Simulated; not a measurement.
**Li$_{5}$NbO$_{5}$: density, localisation and related maps**

```
CELL_PARAMETERS angstrom
9.64140 0.00000 0.00352
0.00000 4.03167 0.00000
-1.86070 0.00000 5.48078
ATOMIC_POSITIONS crystal
Li 0.21094 0.50000 0.34400
Li 0.71094 0.00000 0.34400
Li 0.19069 0.50000 0.86116
Li 0.69069 0.00000 0.86116
Li 0.00000 0.00000 0.50000
Li 0.50000 0.50000 0.50000
Li 0.30931 0.00000 0.13884
Li 0.80931 0.50000 0.13884
Li 0.28906 0.00000 0.65600
Li 0.78906 0.50000 0.65600
Nb 0.00000 0.00000 0.00000
Nb 0.50000 0.50000 0.00000
O 0.35518 0.50000 0.17597
O 0.85518 0.00000 0.17597
O 0.34109 0.50000 0.67943
O 0.84109 0.00000 0.67943
O 0.00000 0.50000 0.00000
O 0.50000 0.00000 0.00000
O 0.15891 0.00000 0.32057
O 0.65891 0.50000 0.32057
O 0.14482 0.00000 0.82403
O 0.64482 0.50000 0.82403
```

Space group C2/m; a structure from a database of computed crystals, not necessarily the ambient phase; changed on purpose from its base cell (shift of O7 along its free direction, its symmetry partners moved alike: +0.030 A in the relaxed cell; volume per atom at fixed shape 9.6850); not relaxed (largest force 0.5 eV/Å); computed pressure about −6 GPa in this cell; PAW files of the earlier set (soft_1).

All numbers below come from an electronic-structure code, DFT LDA, scalar-relativistic, plane waves, PAW.

The density is the valence pseudo-density of a PAW calculation; it isn't the true density close to the nuclei.

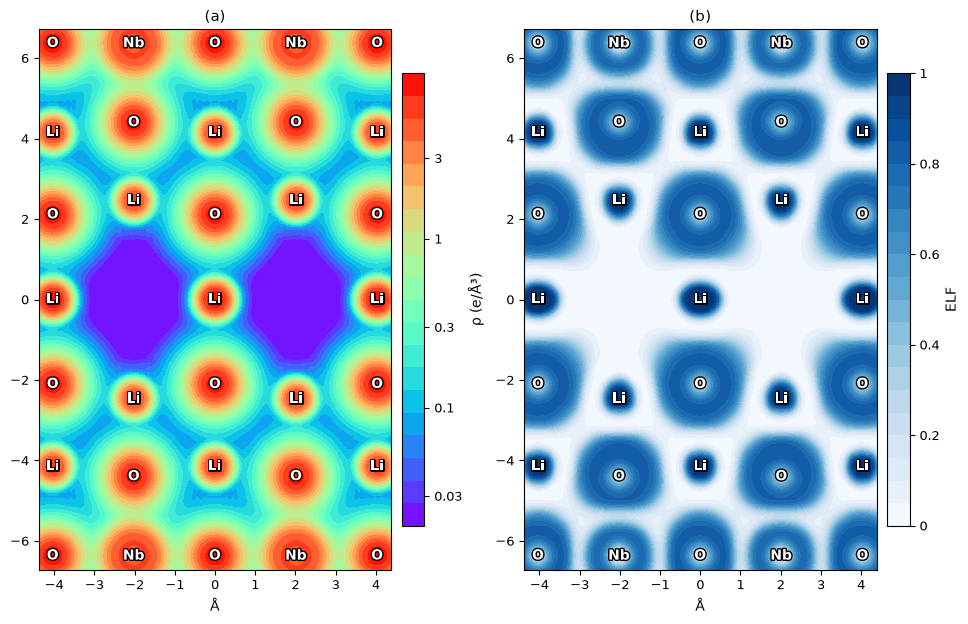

Figure 1. (a) valence electron density; (b) electron localisation function on the (101) plane of the conventional cell.

### Read the bonding off the picture.

Atoms in the plane: Li, Nb and O. Li–O (1.94 Å): ρ at the midpoint is about 0.39 e/Å³; the ELF peaks at about 0.85 in the valence shell of O, 0.6 Å from its nucleus, and falls to about 0.05 next to Li: an ionic contact with no shared pair. Nb–O (1.97 Å): ρ at the midpoint is about 0.94 e/Å³; the ELF peaks at about 0.80 in the valence shell of O, 0.6 Å from its nucleus, and drops to about 0.25 between the two atoms: no localised pair shows between them. Nb–O (2.02 Å): the density is about 0.82 e/Å³ at the midpoint; the ELF peaks at about 0.80 in the valence shell of O, 0.6 Å from its nucleus, and drops to about 0.25 between the two atoms (no shared electron pair shows on this line). Li–O (2.05 Å): ρ at the midpoint is about 0.32 e/Å³; the ELF peaks at about 0.80 in the valence shell of O, 0.6 Å from its nucleus, and falls to about 0 next to Li; a closed-shell, largely ionic contact. Li–O (2.11 Å): ρ is about 0.27 e/Å³ halfway; the ELF peaks at about 0.80 in the valence shell of O, 0.6 Å from its nucleus, and falls to about 0 next to Li; a largely ionic contact. Between the atoms the lowest density in this plane is 0.006 e/Å³. The features right at Li and Nb lie inside the PAW spheres, where the map follows smoothed inner orbitals and isn't to be read closely.

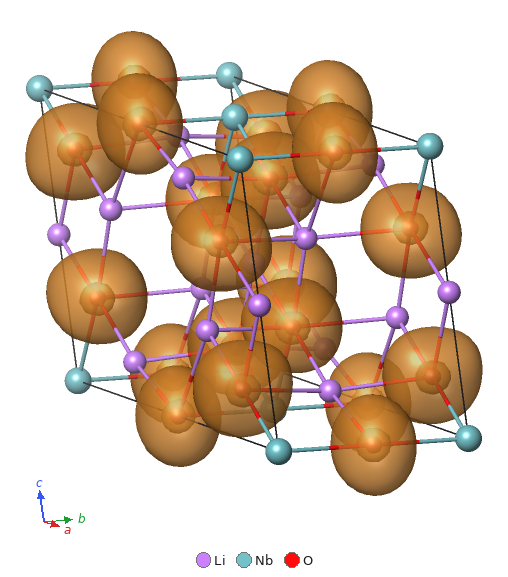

Figure 2. Isosurface of the ELF at 0.65 (orange), seen slightly off an axis. Core shells and regions of very low density are left out. Sticks mark near contacts.

### Where are the electrons localised?

The ELF exceeds this value in ten regions wrapped around O (the valence shell of each), counted in one cell of 22 atoms. Regions shared between cells count once.

### Metal or insulator at this level of theory?

It is gapped, with a Kohn–Sham gap of 3.1 eV on the k-point mesh, an upper bound to the gap of this method.

The LDA single point behind this (11 atoms in its input) took 10 s of wall time on 4 threads of Arm Neoverse N1, with a peak memory of 0.58 GiB. Launch command: `dft run input.yaml --threads 4 --pin off --max-ram 8192MiB --backend cpu --events-out ev --progress --plain --runs-dir out`. The host was shared, so the time is rough. The program was a development build.
